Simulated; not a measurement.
# TiH (quartet): SPW92, PBE, r2SCAN, PBE0, B3LYP over vertical spin and charge gaps, def2-TZVP

How well do these functionals follow the top wave-function level for TiH (quartet) over vertical spin and charge gaps?

Computed with an electronic-structure code, Gaussian basis. Level: def2-TZVP, all electrons in the functionals.

The runs, in order: SPW92, PBE, r2SCAN, PBE0, B3LYP, at charge 0, quartet; charge 0, doublet; charge 0, sextet; charge 1, triplet; charge 1, quintet (not every functional at every point).

22 further runs of the same task are left out: 12 for a known fault of the program, 5 that didn't finish, 5 set aside as unsound or not needed.

### Step 1. The system

The geometry is a PBE0/def2-TZVP stationary point (not a proven minimum).

2 atoms, charge 0, spin multiplicity 4.

Atoms are counted from 1 here; the program's logs count them from 0.

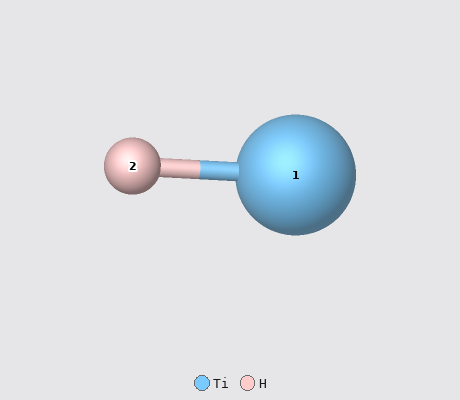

The geometry (titanium blue, hydrogen pink); atoms are numbered from 1 in the order of the file.

No dispersion term is added. B3LYP takes the VWN-RPA correlation.

The geometry shown and the zero of energy belong to the point charge 0, quartet. The yardstick, FCI, and other wave-function levels (R restricted, U unrestricted, valence and pair active spaces) come from earlier runs.

### Step 2. SPW92, charge 0, quartet

File in.yaml:

```yaml
crystal:
  periodic: [false, false, false]
  atoms:
    - {symbol: Ti, position_ang: [0.000000, 0.000000, 0.000000]}
    - {symbol: H, position_ang: [0.000000, 0.000000, 1.753968]}
basis:
  gaussian: {orbitals: def2-TZVP}
magnetization: {spin_polarized: true, initial_magnetization: 3}
hamiltonian: {xc: {name: SPW92}}
```

Command:

```sh
> dft run in.yaml --threads 1 --pin off --events-out ev --progress --plain --max-ram 2393MiB
```

Standard output:

```text
Functional definition: SPW92
  name "SPW92"
  cite "Dirac, Proc. Camb. Phil. Soc. 26, 376 (1930) doi:10.1017/S0305004100016108"
  cite "Slater, Phys. Rev. 81, 385 (1951) doi:10.1103/PhysRev.81.385"
  cite "Perdew & Wang, Phys. Rev. B 45, 13244 (1992) doi:10.1103/PhysRevB.45.13244"
  exchange = slater_x
  correlation = pw_c
457 factors; their error is unknown
mean field evaluation 1: about -23062.0829 eV, gradient 4.6e1 eV
mean field evaluation 2: about -23022.2430 eV, gradient 9.4e1 eV
mean field evaluation 4: about -23070.9677 eV, gradient 1.0e1 eV
mean field evaluation 8: about -23071.3801 eV, gradient 4.3e0 eV
mean field evaluation 16: about -23071.7270 eV, gradient 2.0e-2 eV
mean field evaluation 32: about -23071.0146 eV, gradient 2.4e0 eV
mean field evaluation 64: about -23071.5097 eV, gradient 5.1e0 eV
mean field evaluation 96: about -23071.6551 eV, gradient 8.8e-5 eV
mean field evaluation 128: about -23071.6356 eV, gradient 4.2e-1 eV
mean field evaluation 160: about -23071.6551 eV, gradient 9.8e-1 eV
mean field -23071.72646712 eV, -847.8703090889 hartree, gradient 7.1e-6 eV, S^2 3.759937; 15 other end points of the search recorded, 0 dependent functions left out
reference -23071.72650055 eV, -847.8703103173 hartree; 13, 10 occupied and 38, 41 virtual orbitals, 457 factors
Total energy: -23071.72650055 eV, -847.8703103173 hartree
```

Wall time 2.7 s (1 thread of Intel Xeon 6975P-C, shared host).

From the report: ⟨S²⟩ of the determinant 3.760 (pure quartet: 3.75).

### Step 3. SPW92, charge 0, doublet

in.yaml, as its differences from that of step 2:

```diff
@@ -7,3 +7,3 @@
   gaussian: {orbitals: def2-TZVP}
-magnetization: {spin_polarized: true, initial_magnetization: 3}
+magnetization: {spin_polarized: true, initial_magnetization: 1}
 hamiltonian: {xc: {name: SPW92}}
```

The command is unchanged.

Standard output (excerpt; [...] marks lines left out):

```text
Functional definition: SPW92
  name "SPW92"
  cite "Dirac, Proc. Camb. Phil. Soc. 26, 376 (1930) doi:10.1017/S0305004100016108"
  cite "Slater, Phys. Rev. 81, 385 (1951) doi:10.1103/PhysRev.81.385"
  cite "Perdew & Wang, Phys. Rev. B 45, 13244 (1992) doi:10.1103/PhysRevB.45.13244"
[...]
457 factors; their error is unknown
[...]
mean field -23071.21306294 eV, -847.8514418331 hartree, gradient 4.6e-6 eV, S^2 1.573940; 14 other end points of the search recorded, 0 dependent functions left out
reference -23071.21309568 eV, -847.8514430363 hartree; 12, 11 occupied and 39, 40 virtual orbitals, 457 factors
Total energy: -23071.21309568 eV, -847.8514430363 hartree
```

It took 3.5 s on 1 thread of Intel Xeon 6975P-C, shared host.

From the report: ⟨S²⟩ of the determinant 1.574 (pure doublet: 0.75). The determinant is far from a pure spin state, so its energy mixes those of several spin states (harmless only where they are near-degenerate, as at dissociation).

From charge 0, quartet: +11.8 kcal/mol.

### Step 4. SPW92, charge 0, sextet

in.yaml, as its differences from that of step 3:

```diff
@@ -7,3 +7,3 @@
   gaussian: {orbitals: def2-TZVP}
-magnetization: {spin_polarized: true, initial_magnetization: 1}
+magnetization: {spin_polarized: true, initial_magnetization: 5}
 hamiltonian: {xc: {name: SPW92}}
```

Launched as before.

Standard output (excerpt; [...] marks lines left out):

```text
Functional definition: SPW92
  name "SPW92"
  cite "Dirac, Proc. Camb. Phil. Soc. 26, 376 (1930) doi:10.1017/S0305004100016108"
  cite "Slater, Phys. Rev. 81, 385 (1951) doi:10.1103/PhysRev.81.385"
  cite "Perdew & Wang, Phys. Rev. B 45, 13244 (1992) doi:10.1103/PhysRevB.45.13244"
[...]
457 factors; their error is unknown
[...]
mean field -23068.52943428 eV, -847.7528202988 hartree, gradient 1.6e-5 eV, S^2 8.750082; 13 other end points of the search recorded, 0 dependent functions left out
reference -23068.52946481 eV, -847.7528214210 hartree; 14, 9 occupied and 37, 42 virtual orbitals, 457 factors
Total energy: -23068.52946481 eV, -847.7528214210 hartree
```

Run time: 2.5 s. Hardware: 1 thread of Intel Xeon 6975P-C, shared host.

From the report: ⟨S²⟩ of the determinant 8.750 (pure sextet: 8.75).

From charge 0, quartet: +73.7 kcal/mol.

### Step 5. SPW92, charge 1, quintet

in.yaml, as its differences from that of step 4:

```diff
@@ -7,3 +7,4 @@
   gaussian: {orbitals: def2-TZVP}
-magnetization: {spin_polarized: true, initial_magnetization: 5}
+total_charge: 1
+magnetization: {spin_polarized: true, initial_magnetization: 4}
 hamiltonian: {xc: {name: SPW92}}
```

The command is unchanged.

Standard output (excerpt; [...] marks lines left out):

```text
Functional definition: SPW92
  name "SPW92"
  cite "Dirac, Proc. Camb. Phil. Soc. 26, 376 (1930) doi:10.1017/S0305004100016108"
  cite "Slater, Phys. Rev. 81, 385 (1951) doi:10.1103/PhysRev.81.385"
  cite "Perdew & Wang, Phys. Rev. B 45, 13244 (1992) doi:10.1103/PhysRevB.45.13244"
[...]
457 factors; their error is unknown
[...]
mean field -23062.31849527 eV, -847.5245725001 hartree, gradient 7.1e-6 eV, S^2 6.000097; 19 other end points of the search recorded, 0 dependent functions left out
reference -23062.31853269 eV, -847.5245738755 hartree; 13, 9 occupied and 38, 42 virtual orbitals, 457 factors
Total energy: -23062.31853269 eV, -847.5245738755 hartree
```

Run time: 3 s. Hardware: 1 thread of Intel Xeon 6975P-C, shared host.

From the report: ⟨S²⟩ of the determinant 6.000 (pure quintet: 6.00).

From charge 0, quartet: +217.0 kcal/mol.

### Step 6. PBE, charge 0, quartet

File in.yaml:

```yaml
crystal:
  periodic: [false, false, false]
  atoms:
    - {symbol: Ti, position_ang: [0.000000, 0.000000, 0.000000]}
    - {symbol: H, position_ang: [0.000000, 0.000000, 1.753968]}
basis:
  gaussian: {orbitals: def2-TZVP}
magnetization: {spin_polarized: true, initial_magnetization: 3}
hamiltonian: {xc: {name: PBE}}
output: {orbitals: {seedname: orbitals}}
```

The command is unchanged.

Standard output (excerpt; [...] marks lines left out):

```text
Functional definition: PBE
  name "PBE"
  cite "Perdew, Burke & Ernzerhof, Phys. Rev. Lett. 77, 3865 (1996) doi:10.1103/PhysRevLett.77.3865"
  parent pbe
[...]
457 factors; their error is unknown
[...]
mean field -23121.86700378 eV, -849.7129398245 hartree, gradient 6.0e-6 eV, S^2 3.761272; 15 other end points of the search recorded, 0 dependent functions left out
reference -23121.86704523 eV, -849.7129413477 hartree; 13, 10 occupied and 38, 41 virtual orbitals, 457 factors
Total energy: -23121.86704523 eV, -849.7129413477 hartree
```

Run time: 7.5 s. Hardware: 1 thread of Intel Xeon 6975P-C, shared host.

From the report: ⟨S²⟩ of the determinant 3.761 (pure quartet: 3.75).

### Step 7. PBE, charge 0, doublet

in.yaml, as its differences from that of step 6:

```diff
@@ -7,3 +7,3 @@
   gaussian: {orbitals: def2-TZVP}
-magnetization: {spin_polarized: true, initial_magnetization: 3}
+magnetization: {spin_polarized: true, initial_magnetization: 1}
 hamiltonian: {xc: {name: PBE}}
```

The command is unchanged.

Standard output (excerpt; [...] marks lines left out):

```text
Functional definition: PBE
  name "PBE"
  cite "Perdew, Burke & Ernzerhof, Phys. Rev. Lett. 77, 3865 (1996) doi:10.1103/PhysRevLett.77.3865"
  parent pbe
[...]
457 factors; their error is unknown
[...]
mean field -23121.39888981 eV, -849.6957369535 hartree, gradient 6.2e-6 eV, S^2 1.623688; 10 other end points of the search recorded, 0 dependent functions left out
reference -23121.39892459 eV, -849.6957382316 hartree; 12, 11 occupied and 39, 40 virtual orbitals, 457 factors
Total energy: -23121.39892459 eV, -849.6957382316 hartree
```

It took 8 s on 1 thread of Intel Xeon 6975P-C, shared host.

From the report: ⟨S²⟩ of the determinant 1.624 (pure doublet: 0.75). The determinant is far from a pure spin state, so its energy mixes those of several spin states (harmless only where they are near-degenerate, as at dissociation).

From charge 0, quartet: +10.8 kcal/mol.

### Step 8. PBE, charge 0, sextet

in.yaml, as its differences from that of step 7:

```diff
@@ -7,3 +7,3 @@
   gaussian: {orbitals: def2-TZVP}
-magnetization: {spin_polarized: true, initial_magnetization: 1}
+magnetization: {spin_polarized: true, initial_magnetization: 5}
 hamiltonian: {xc: {name: PBE}}
```

Same command.

Standard output (excerpt; [...] marks lines left out):

```text
Functional definition: PBE
  name "PBE"
  cite "Perdew, Burke & Ernzerhof, Phys. Rev. Lett. 77, 3865 (1996) doi:10.1103/PhysRevLett.77.3865"
  parent pbe
[...]
457 factors; their error is unknown
[...]
mean field -23118.63352561 eV, -849.5941116934 hartree, gradient 1.7e-5 eV, S^2 8.750199; 13 other end points of the search recorded, 0 dependent functions left out
reference -23118.63356538 eV, -849.5941131550 hartree; 14, 9 occupied and 37, 42 virtual orbitals, 457 factors
Total energy: -23118.63356538 eV, -849.5941131550 hartree
```

Run time: 3.5 s. Hardware: 1 thread of Intel Xeon 6975P-C, shared host.

From the report: ⟨S²⟩ of the determinant 8.750 (pure sextet: 8.75).

From charge 0, quartet: +74.6 kcal/mol.

### Step 9. PBE, charge 1, triplet

in.yaml, as its differences from that of step 8:

```diff
@@ -7,3 +7,4 @@
   gaussian: {orbitals: def2-TZVP}
-magnetization: {spin_polarized: true, initial_magnetization: 5}
+total_charge: 1
+magnetization: {spin_polarized: true, initial_magnetization: 2}
 hamiltonian: {xc: {name: PBE}}
```

Same command.

Standard output (excerpt; [...] marks lines left out):

```text
Functional definition: PBE
  name "PBE"
  cite "Perdew, Burke & Ernzerhof, Phys. Rev. Lett. 77, 3865 (1996) doi:10.1103/PhysRevLett.77.3865"
  parent pbe
[...]
457 factors; their error is unknown
[...]
mean field -23115.05124069 eV, -849.4624651507 hartree, gradient 4.9e-6 eV, S^2 2.011755; 19 other end points of the search recorded, 0 dependent functions left out
reference -23115.05128085 eV, -849.4624666266 hartree; 12, 10 occupied and 39, 41 virtual orbitals, 457 factors
Total energy: -23115.05128085 eV, -849.4624666266 hartree
```

Run time: 7.5 s. Hardware: 1 thread of Intel Xeon 6975P-C, shared host.

From the report: ⟨S²⟩ of the determinant 2.012 (pure triplet: 2.00).

From charge 0, quartet: +157.2 kcal/mol.

### Step 10. PBE, charge 1, quintet

in.yaml, as its differences from that of step 9:

```diff
@@ -8,3 +8,3 @@
 total_charge: 1
-magnetization: {spin_polarized: true, initial_magnetization: 2}
+magnetization: {spin_polarized: true, initial_magnetization: 4}
 hamiltonian: {xc: {name: PBE}}
```

Same command.

Standard output (excerpt; [...] marks lines left out):

```text
Functional definition: PBE
  name "PBE"
  cite "Perdew, Burke & Ernzerhof, Phys. Rev. Lett. 77, 3865 (1996) doi:10.1103/PhysRevLett.77.3865"
  parent pbe
[...]
457 factors; their error is unknown
[...]
mean field -23112.64649290 eV, -849.3740922995 hartree, gradient 7.4e-6 eV, S^2 6.000230; 20 other end points of the search recorded, 0 dependent functions left out
reference -23112.64654148 eV, -849.3740940847 hartree; 13, 9 occupied and 38, 42 virtual orbitals, 457 factors
Total energy: -23112.64654148 eV, -849.3740940847 hartree
```

Run time: 8.5 s. Hardware: 1 thread of Intel Xeon 6975P-C, shared host.

From the report: ⟨S²⟩ of the determinant 6.000 (pure quintet: 6.00).

From charge 0, quartet: +212.6 kcal/mol.

### Step 11. r2SCAN, charge 0, quartet

File in.yaml:

```yaml
crystal:
  periodic: [false, false, false]
  atoms:
    - {symbol: Ti, position_ang: [0.000000, 0.000000, 0.000000]}
    - {symbol: H, position_ang: [0.000000, 0.000000, 1.753968]}
basis:
  gaussian: {orbitals: def2-TZVP}
magnetization: {spin_polarized: true, initial_magnetization: 3}
hamiltonian: {xc: {name: r2SCAN}}
output: {forces: true}
```

Same command.

Standard output (excerpt; [...] marks lines left out):

```text
Functional definition: r2SCAN
  name "r2SCAN"
  cite "Furness, Kaplan, Ning, Perdew & Sun, J. Phys. Chem. Lett. 11, 8208 (2020) doi:10.1021/acs.jpclett.0c02405"
  cite "Furness, Kaplan, Ning, Perdew & Sun, J. Phys. Chem. Lett. 11, 9248 (2020) doi:10.1021/acs.jpclett.0c03077"
  parent r2scan
[...]
457 factors; their error is unknown
[...]
mean field -23127.30269148 eV, -849.9126976630 hartree, gradient 1.3e-5 eV, S^2 3.772344; 16 other end points of the search recorded, 0 dependent functions left out
[...]
reference -23127.30271541 eV, -849.9126985424 hartree; 13, 10 occupied and 38, 41 virtual orbitals, 457 factors
Total energy: -23127.30271541 eV, -849.9126985424 hartree
Atom 0 at     0.000000     0.000000     0.000000 Å, force     0.000003    -0.000001     0.004883 eV/Å
Atom 1 at     0.000000     0.000000     1.753968 Å, force    -0.000003     0.000001    -0.004883 eV/Å
Dipole moment:    -0.000090     0.000089    -0.660800 e Å
```

Run time: 14 s. Hardware: 1 thread of Intel Xeon 6975P-C, shared host.

From the report: ⟨S²⟩ of the determinant 3.772 (pure quartet: 3.75).

### Step 12. r2SCAN, charge 0, doublet

in.yaml, as its differences from that of step 11:

```diff
@@ -7,4 +7,3 @@
   gaussian: {orbitals: def2-TZVP}
-magnetization: {spin_polarized: true, initial_magnetization: 3}
+magnetization: {spin_polarized: true, initial_magnetization: 1}
 hamiltonian: {xc: {name: r2SCAN}}
-output: {forces: true}
```

Launched as before.

Standard output (excerpt; [...] marks lines left out):

```text
Functional definition: r2SCAN
  name "r2SCAN"
  cite "Furness, Kaplan, Ning, Perdew & Sun, J. Phys. Chem. Lett. 11, 8208 (2020) doi:10.1021/acs.jpclett.0c02405"
  cite "Furness, Kaplan, Ning, Perdew & Sun, J. Phys. Chem. Lett. 11, 9248 (2020) doi:10.1021/acs.jpclett.0c03077"
  parent r2scan
[...]
457 factors; their error is unknown
[...]
mean field -23126.67443614 eV, -849.8896097053 hartree, gradient 1.8e-6 eV, S^2 1.657934; 11 other end points of the search recorded, 0 dependent functions left out
reference -23126.67446195 eV, -849.8896106537 hartree; 12, 11 occupied and 39, 40 virtual orbitals, 457 factors
Total energy: -23126.67446195 eV, -849.8896106537 hartree
```

Run time: 24 s. Hardware: 1 thread of Intel Xeon 6975P-C, shared host.

From the report: ⟨S²⟩ of the determinant 1.658 (pure doublet: 0.75). The determinant is far from a pure spin state, so its energy mixes those of several spin states (harmless only where they are near-degenerate, as at dissociation).

From charge 0, quartet: +14.5 kcal/mol.

### Step 13. r2SCAN, charge 0, sextet

in.yaml, as its differences from that of step 12:

```diff
@@ -7,3 +7,3 @@
   gaussian: {orbitals: def2-TZVP}
-magnetization: {spin_polarized: true, initial_magnetization: 1}
+magnetization: {spin_polarized: true, initial_magnetization: 5}
 hamiltonian: {xc: {name: r2SCAN}}
```

Launched as before.

Standard output (excerpt; [...] marks lines left out):

```text
Functional definition: r2SCAN
  name "r2SCAN"
  cite "Furness, Kaplan, Ning, Perdew & Sun, J. Phys. Chem. Lett. 11, 8208 (2020) doi:10.1021/acs.jpclett.0c02405"
  cite "Furness, Kaplan, Ning, Perdew & Sun, J. Phys. Chem. Lett. 11, 9248 (2020) doi:10.1021/acs.jpclett.0c03077"
  parent r2scan
[...]
457 factors; their error is unknown
[...]
mean field -23124.13290963 eV, -849.7962103287 hartree, gradient 2.8e-6 eV, S^2 8.750700; 14 other end points of the search recorded, 0 dependent functions left out
reference -23124.13292933 eV, -849.7962110527 hartree; 14, 9 occupied and 37, 42 virtual orbitals, 457 factors
Total energy: -23124.13292933 eV, -849.7962110527 hartree
```

It took 11 s on 1 thread of Intel Xeon 6975P-C, shared host.

From the report: ⟨S²⟩ of the determinant 8.751 (pure sextet: 8.75).

From charge 0, quartet: +73.1 kcal/mol.

### Step 14. r2SCAN, charge 1, triplet

in.yaml, as its differences from that of step 13:

```diff
@@ -7,3 +7,5 @@
   gaussian: {orbitals: def2-TZVP}
-magnetization: {spin_polarized: true, initial_magnetization: 5}
+total_charge: 1
+magnetization: {spin_polarized: true, initial_magnetization: 2}
 hamiltonian: {xc: {name: r2SCAN}}
+output: {forces: true}
```

Same command.

Standard output (excerpt; [...] marks lines left out):

```text
Functional definition: r2SCAN
  name "r2SCAN"
  cite "Furness, Kaplan, Ning, Perdew & Sun, J. Phys. Chem. Lett. 11, 8208 (2020) doi:10.1021/acs.jpclett.0c02405"
  cite "Furness, Kaplan, Ning, Perdew & Sun, J. Phys. Chem. Lett. 11, 9248 (2020) doi:10.1021/acs.jpclett.0c03077"
  parent r2scan
[...]
457 factors; their error is unknown
[...]
mean field -23120.51905853 eV, -849.6634037504 hartree, gradient 1.6e-6 eV, S^2 2.019669; 15 other end points of the search recorded, 0 dependent functions left out
[...]
reference -23120.51907304 eV, -849.6634042836 hartree; 12, 10 occupied and 39, 41 virtual orbitals, 457 factors
Total energy: -23120.51907304 eV, -849.6634042836 hartree
Atom 0 at     0.000000     0.000000     0.000000 Å, force    -0.000000     0.000000     0.630506 eV/Å
Atom 1 at     0.000000     0.000000     1.753968 Å, force     0.000000    -0.000000    -0.630506 eV/Å
Dipole moment:     0.000005     0.000034    -0.704880 e Å
```

Run time: 16 s. Hardware: 1 thread of Intel Xeon 6975P-C, shared host.

From the report: ⟨S²⟩ of the determinant 2.020 (pure triplet: 2.00).

From charge 0, quartet: +156.4 kcal/mol.

### Step 15. r2SCAN, charge 1, quintet

in.yaml, as its differences from that of step 14:

```diff
@@ -8,3 +8,3 @@
 total_charge: 1
-magnetization: {spin_polarized: true, initial_magnetization: 2}
+magnetization: {spin_polarized: true, initial_magnetization: 4}
 hamiltonian: {xc: {name: r2SCAN}}
```

The command is unchanged.

Standard output (excerpt; [...] marks lines left out):

```text
Functional definition: r2SCAN
  name "r2SCAN"
  cite "Furness, Kaplan, Ning, Perdew & Sun, J. Phys. Chem. Lett. 11, 8208 (2020) doi:10.1021/acs.jpclett.0c02405"
  cite "Furness, Kaplan, Ning, Perdew & Sun, J. Phys. Chem. Lett. 11, 9248 (2020) doi:10.1021/acs.jpclett.0c03077"
  parent r2scan
[...]
457 factors; their error is unknown
[...]
mean field -23118.25268340 eV, -849.5801160005 hartree, gradient 6.1e-7 eV, S^2 6.000720; 20 other end points of the search recorded, 0 dependent functions left out
[...]
reference -23118.25270318 eV, -849.5801167275 hartree; 13, 9 occupied and 38, 42 virtual orbitals, 457 factors
Total energy: -23118.25270318 eV, -849.5801167275 hartree
Atom 0 at     0.000000     0.000000     0.000000 Å, force     0.000000    -0.000000    -1.809673 eV/Å
Atom 1 at     0.000000     0.000000     1.753968 Å, force    -0.000000     0.000000     1.809673 eV/Å
Dipole moment:     0.000000     0.034257     0.013412 e Å
```

It took 17 s on 1 thread of Intel Xeon 6975P-C, shared host.

From the report: ⟨S²⟩ of the determinant 6.001 (pure quintet: 6.00).

From charge 0, quartet: +208.7 kcal/mol.

### Step 16. PBE0, charge 0, quartet

File in.yaml:

```yaml
crystal:
  periodic: [false, false, false]
  atoms:
    - {symbol: Ti, position_ang: [0.000000, 0.000000, 0.000000]}
    - {symbol: H, position_ang: [0.000000, 0.000000, 1.753968]}
basis:
  gaussian: {orbitals: def2-TZVP}
magnetization: {spin_polarized: true, initial_magnetization: 3}
hamiltonian: {xc: {name: PBE0}}
output: {forces: true, orbitals: {seedname: orbitals}}
```

The command is unchanged.

Standard output (excerpt; [...] marks lines left out):

```text
Functional definition: PBE0
  name "PBE0"
  cite "Adamo & Barone, J. Chem. Phys. 110, 6158 (1999) doi:10.1063/1.478522"
  cite "Perdew, Burke & Ernzerhof, Phys. Rev. Lett. 77, 3865 (1996) doi:10.1103/PhysRevLett.77.3865"
  parent pbe
[...]
452 factors; integrals over basis functions are off by at most 1.3e-3 eV
[...]
mean field -23122.68305278 eV, -849.7429290723 hartree, gradient 4.3e-6 eV, S^2 3.763189; 7 other end points of the search recorded, 0 dependent functions left out
[...]
reference -23122.68308450 eV, -849.7429302378 hartree; 13, 10 occupied and 38, 41 virtual orbitals, 452 factors
Total energy: -23122.68308450 eV, -849.7429302378 hartree
Atom 0 at     0.000000     0.000000     0.000000 Å, force     0.000000    -0.000000    -0.000131 eV/Å
Atom 1 at     0.000000     0.000000     1.753968 Å, force    -0.000000     0.000000     0.000131 eV/Å
Dipole moment:     0.000000     0.000000    -0.639877 e Å
```

Wall time 3.2 s (1 thread of Intel Xeon 6975P-C, shared host).

From the report: ⟨S²⟩ of the determinant 3.763 (pure quartet: 3.75).

(Continued in part 2 of 2.)
